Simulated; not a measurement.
# The vacancy V_H in AlH3 (R-3c) at charge −1, part 2 of 2

How does the lattice of AlH3 (R-3c) respond to V_H at charge −1, and which states lie at the filling edge? The model is a cell of 64 host atoms with 1 H taken out.

Plane-wave PAW DFT, r2SCAN; relaxation and single points of a defect supercell at fixed charge in a uniform background.

So far: Starting point; Relaxing the atoms, r2SCAN.

## (2) Relaxing the atoms, r2SCAN (continued)

Level of this step: plane-wave PAW DFT, r2SCAN; relaxation of all atoms of a defect supercell at fixed charge in a uniform background.

Step by step:

```tsv
step	energy less that of the first step (eV)	largest force component (eV/Å)
1	0.0000	1.0570
2	-0.6821	0.5497
3	-0.9089	0.6303
4	-1.1071	0.5708
5	-1.2251	0.2848
6	-1.2416	0.3585
7	-1.2762	0.1029
8	-1.2851	0.0271
```

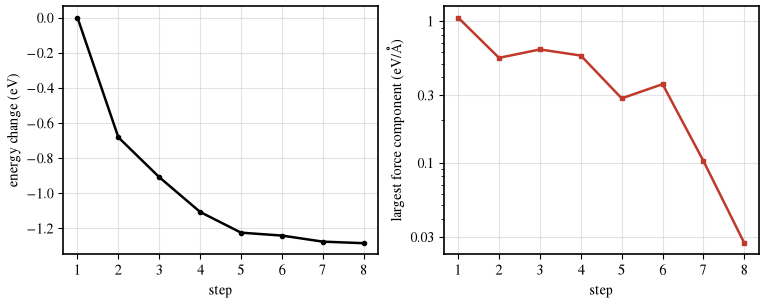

Energy and largest force along the relaxation.

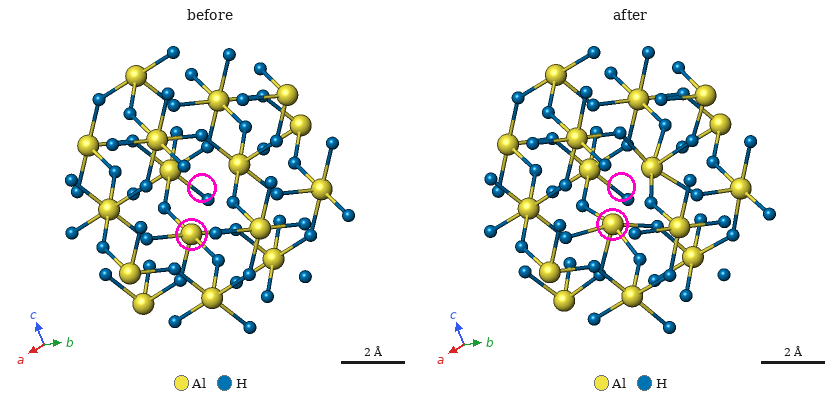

Before and after: the atoms that start within 5 Å of the centre. Al57, which moves most, is ringed if it is among them. A ring with no atom in it marks the empty centre. Bonds to atoms that aren't drawn are left out.

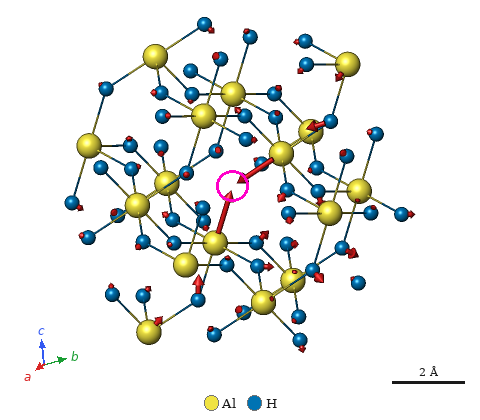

Displacements in the relaxation from the typed sites near the centre, exaggerated, the mean shift taken out; the longest in the cell stands for 0.32 Å. A ring marks the centre wherever it is empty. Bonds to atoms that aren't drawn are left out.

The atoms that moved most (Å, from the sites as typed, ahead of the random displacement, the mean shift of all atoms taken out):

```tsv
atom	dx	dy	dz	length
Al57	-0.155	-0.208	0.183	0.317
Al25	0.253	0.030	-0.178	0.311
H29	0.122	-0.023	-0.070	0.143
H37	-0.042	-0.116	0.062	0.138
H22	-0.077	0.058	-0.053	0.111
H53	-0.011	0.092	0.049	0.104
H23	-0.080	-0.034	0.000	0.087
H28	0.067	0.043	0.012	0.081
```

The largest force component ends at 0.0271 eV/Å, within the tolerance of 0.03 eV/Å. The energy fell by 1.29 eV, counted from the randomly displaced start.

The atoms nearest to the centre after the run:

```tsv
atom	distance (Å)
Al57	1.387
Al25	1.402
H23	2.406
H13	2.411
H28	2.423
H30	2.425
H42	2.440
H31	2.446
H27	2.450
H55	2.451
```

## (3) Levels and charges at this geometry

Defect states can disperse in a cell of this size, so the energy is taken again at a 2×2×2 shifted mesh, on the relaxed structure. This run also reports how far each state near the gap is spread.

The sampling is now a 2×2×2 shifted mesh.

qm1.point/input.yaml

```yaml
crystal:
  checkpoint: "../qm1.relax.run"
  host: checkpoint
total_charge: -1
basis:
  ecutwfc: 500
  xc_grid: 2
hamiltonian:
  xc: r2scan
kpoints:
  mp_grid: { grid: [2, 2, 2], shift: [0.5, 0.5, 0.5] }
scf:
  occupations: { method: fermi_dirac, width: 0.01 }
  max_iter: 80
output:
  forces: true
  eigenvalues: true
  charged_corrections:
    epsilon: [4.62, 4.62, 4.82]
    static_epsilon: [11.29, 11.29, 13.67]
    defect_position: [0.375, 0.55869, 0.69131]
  eigenstates: { localisation: true }
  populations: true
  band_densities: [{ bands: [v1, v1] }, { bands: [c1, c1] }]
  write_density: true
  write_potential: true
  volumetric_format: npy
checkpoint:
  read: "../qm1.relax.run"
  write: "../qm1.point.run"
  compress: false
  write_wavefunctions: false
  write_every: 100000
```

On the command line:

```sh
dft run input.yaml --threads 2 --pin off --max-ram 3768MiB --backend cpu --events-out ev --progress --plain --runs-dir out
```

Numbers of over 12 decimals in the logs are rounded to 6 here.

The log of the run:

```text
[...]
crystal.checkpoint: the structure is that of <dir>, a `relax` run, at its step 8: its result, under r2scan at a charge of -1 e; 63 atoms read, 0 with a starting moment; crystal.structure_sha256 for this input is
[...]
Crystal: 63 atoms, lattice volume = 533.723 Å³
Basis set: ecut = 500 eV, 13541 PW (Γ), exchange–correlation on 144×144×144 points (8 copies of the dense FFT grid, shifted against one another)
Bands: 111, of which v1, the nominal top of the filled ones, is band 48 counted from 1 (47 counted from 0)
Symmetry: 1 space group operations
[...]
k-points: 4 of 8 (time reversal used)
[...]
SCF iter   5: F=-9395.368032 eV  HF=-9395.368032 eV  |F-HF|=3.85e-8  |Δ(HF+E_count)|=   2.12e-6  Δρ=2.99e-6  dr2=4.38e-8  dr2_τ=1.43e-9  ethr=1.04e-10  ⟨swp⟩=12.5  Hψ=2659  notcnv=0
SCF 1 converged in 5 iterations: F = -9395.368032 eV  dr2 = 4.38e-8
[...]
SCF converged after 5 iterations
Free energy (F): -9395.368032 eV
[...]
Internal energy: -9395.368032 eV  (E = F + TS)
E sigma→0 (E₀):  -9395.368032 eV
Fermi energy:    3.652921 eV
[...]
--- Forces (eV/Å), atoms counted from 1 ---
  atom   1  Al     0.01272842    -0.01659319    -0.00085710
  atom   2  Al    -0.01004620     0.00478020    -0.00179637
  [... 10 atoms left out ...]
  atom  13  H     -0.10669510    -0.00235980    -0.00875166
  [... 9 atoms left out ...]
  atom  23  H      0.10856428     0.05349101    -0.00821684
  [... 1 atom left out ...]
  atom  25  Al    -0.13948206     0.02037271     0.10290663
  [... 1 atom left out ...]
  atom  27  H     -0.03696598    -0.09744603     0.06700951
  atom  28  H     -0.10169503    -0.04397431    -0.00691078
  [... 1 atom left out ...]
  atom  30  H      0.02490511     0.09881049    -0.01322529
  atom  31  H      0.08125901     0.02460437     0.00210138
  [... 10 atoms left out ...]
  atom  42  H     -0.05699911    -0.05343647     0.00129535
  [... 12 atoms left out ...]
  atom  55  H      0.10086995    -0.00278410    -0.02692045
  [... 1 atom left out ...]
  atom  57  Al     0.04462167     0.14717155    -0.11540028
  [... 6 atoms left out ...]
  max |Σ_I F_I| component: 3.81e-4 eV/Å
[...]
F Makov-Payne    = n/a  (the rows are of the electrons' constant alone; dft place-levels tells what screens the charge)
[...]
--- Band table (eV) ---
[...]
[... further k-points left out ...]
--- Löwdin populations: 63 sites ---
  site symbol       q [e]
     0     Al      2.2168
     1     Al      2.2297
  [... 10 atoms left out ...]
    12      H      1.2470
  [... 9 atoms left out ...]
    22      H      1.2488
  [... 1 atom left out ...]
    24     Al      2.5097
  [... 1 atom left out ...]
    26      H      1.2459
    27      H      1.2488
  [... 1 atom left out ...]
    29      H      1.2473
    30      H      1.2437
  [... 10 atoms left out ...]
    41      H      1.2437
  [... 12 atoms left out ...]
    54      H      1.2460
  [... 1 atom left out ...]
    56     Al      2.5098
  [... 6 atoms left out ...]
  spilling = 0.009291 (of n_electrons = 96.000000)
--- Band densities, each state counted as filled ---
  window                                       electrons  max residual (eV)  cut levels
  bands: [v1, v1]                               2.000000             1.1e-9           0
  bands: [c1, c1]                               2.000000             1.2e-4           0
```

Wall time 44 s (2 threads of Arm Neoverse V2, shared host); peak memory 1.3 GiB.

Under r2SCAN at a 2×2×2 shifted mesh the largest force component on this structure is 0.15 eV/Å, so it isn't at rest in these settings.

From eigenstates.tsv, first k-point; energies on the run's zero. The participation number counts the atoms that a state is spread over, of 63; bands count from 0.

```tsv
spin	band	energy (eV)	occupation	participation	largest share on	share
both	42	0.546	2.00	27.0	H4	0.08
both	43	0.558	2.00	34.6	H44	0.05
both	44	0.679	2.00	40.1	H30	0.04
both	45	0.710	2.00	36.3	H35	0.06
both	46	0.784	2.00	28.1	H37	0.08
both	47	2.830	2.00	9.1	Al57	0.22
both	48	4.460	0.00	48.9	Al2	0.04
both	49	5.360	0.00	59.5	Al57	0.02
both	50	5.391	0.00	59.4	H3	0.02
both	51	5.460	0.00	57.6	Al9	0.02
both	52	5.966	0.00	58.0	Al57	0.03
```

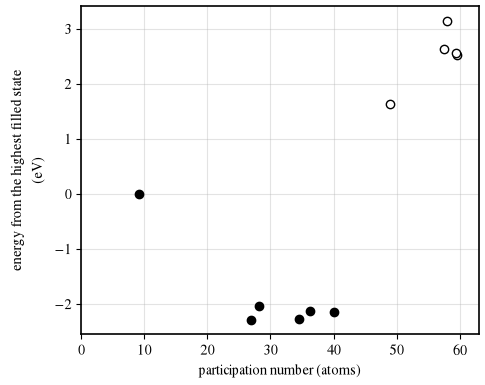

States next to the filling edge at the first k-point: energy against spread. Filled marks are occupied, open marks empty.

Under r2SCAN at the first k-point of a 2×2×2 shifted mesh, the highest filled state is spread over 9 of 63 atoms, and the lowest empty one, 1.63 eV above it, is spread over 49 of 63 atoms.

Löwdin populations of the atoms near the centre, and their excess over far atoms of the same element, which can also hold differences between inequivalent host sites (the log counts sites from 0):

```tsv
atom	distance from the centre (Å)	electrons	excess
Al57	1.39	2.510	0.285
Al25	1.40	2.510	0.285
H23	2.41	1.249	-0.007
H13	2.41	1.247	-0.009
H28	2.42	1.249	-0.007
H30	2.43	1.247	-0.008
H42	2.44	1.244	-0.012
H31	2.45	1.244	-0.012
```

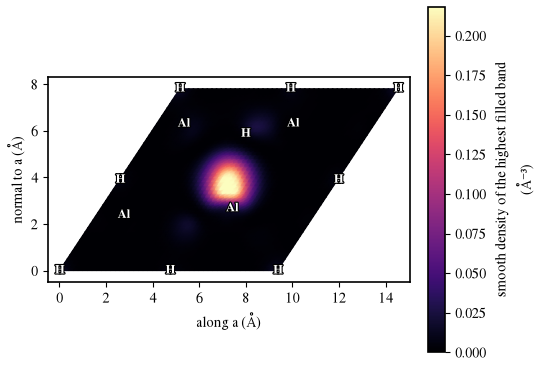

Smooth density of the highest filled band in the ac plane at fractional y = 0.561, through the centre, with atoms of Al and H within 0.45 Å of it.

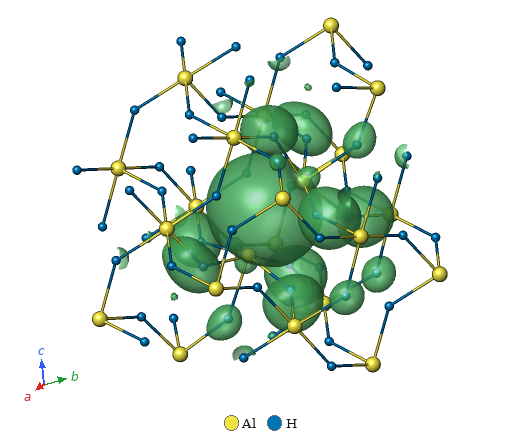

Surface of smooth density of the highest filled band = 0.0089 Å⁻³, which holds about 70 % of the integral of its size. Atoms within 5.5 Å of the centre are drawn.

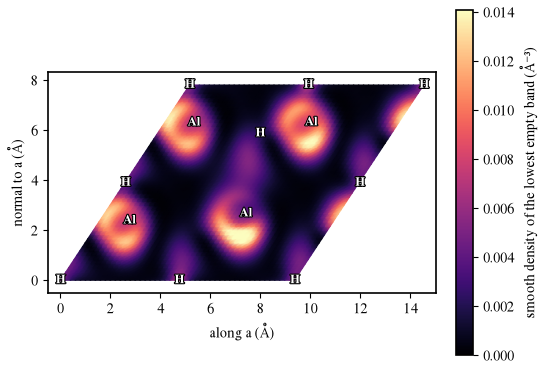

Smooth density of the lowest empty band in the ac plane at fractional y = 0.561, through the centre, with atoms of Al and H within 0.45 Å of it.

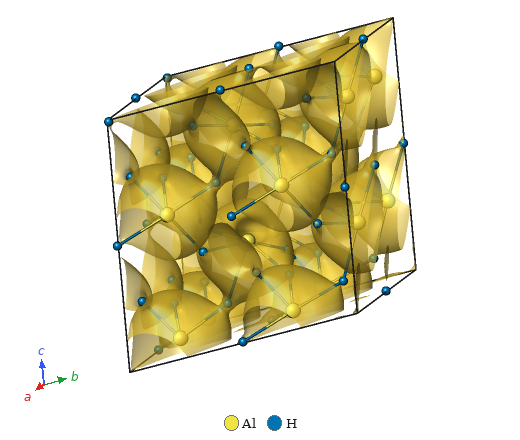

Surface of smooth density of the lowest empty band = 0.0051 Å⁻³, which holds about 70 % of the integral of its size. Bonds to atoms that aren't drawn are left out.

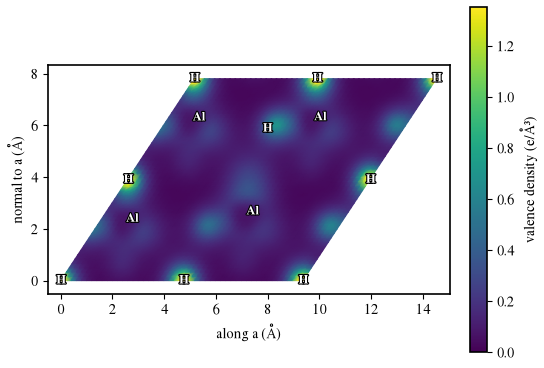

Valence density in the ac plane at fractional y = 0.561, through the centre, with atoms of Al and H within 0.45 Å of it. It is the smooth field of the valence electrons, not physical close to the nuclei.

From the caveats of place-levels on the r2SCAN run of this state at a 2×2×2 shifted mesh, each cut to its opening words:

- charge −1: how wide its charge is, is not read beside other atoms or cores, and a band state would take no correction
- charge −1: its alignment with the host at atomic sites is doubtful: the cell is too small to show whether the defect's potential has decayed: take a larger one
- charge −1: its alignment with the host at atomic sites is doubtful: the bonds of the host's hydrogens, which are not read, differ in the charged cell from the host's by [...]
- charge −1: the host's ions (past the first shell or, of a walk that freed a part, those that it held) aren't shown at rest: they stand up to 0.161 Å off their sites, 0.08 [...]
- charge −1: its sublattices stand up to 0.0191 Å off the host's, which by the two runs' forces adds about +0.04 eV to its energy against the host's, and moves the band [...]

## (4) What came out

| Item | Value |
| --- | --- |
| charge | −1 |
| total moment | none, the run has no spin polarisation |
| energy gained in the first finished relaxation of this state as set up | 1.29 eV, from the randomly displaced start |
| largest displacement from the ideal sites | 0.32 Å |
| atoms nearest to the centre | Al 1.39, Al 1.40, H 2.41, H 2.41, H 2.42, H 2.43, H 2.44, H 2.45, H 2.45, H 2.45 Å |
| correction by place-levels, image charge and alignment (r2SCAN) | 0.21 eV |
| highest filled state at the first k-point | spread over 9 of 63 atoms |
| lowest empty state at the first k-point | 1.63 eV above it, spread over 49 of 63 atoms |

At charge −1 the cell relaxes by 1.29 eV from its start (a figure that depends in part on that start) in its first finished relaxation; after the last one (r2SCAN) atoms stand up to 0.32 Å from the ideal sites; at the first k-point the highest filled state is spread over 9 of 63 atoms and the lowest empty one lies 1.63 eV above it. place-levels (r2SCAN) holds charge −1 at 0 μB, and puts (0/−1) at 2.96 eV above the valence top, with a gap of 3.03 eV. The energy fell by 1.285 eV from the randomly displaced start; against the sites as typed, Al57 ends farthest off, by 0.32 Å, once the mean shift is taken out. What this leaves open: the images are only 8.9 Å apart; r2SCAN makes the gap too small and tends to spread out bound carriers; force components of up to 0.15 eV/Å remain in a run at the final settings.

[Logs are printed without paths, hosts, clocks, repeated set-up lines and the standing remarks that a program may print on its own settings, such as how far it seeks lower states.]

[Hosts, paths, dates, database ids (printed as entryN), source tags and the programs' standing remarks are cut or masked in the printed files.]

[A defect's name tells the site on which it was built; relaxed atoms can leave that site.]

[For some hosts the program warned that the k-mesh of the response run may be too coarse for force constants and the static dielectric constant; such warnings are not shown here.]
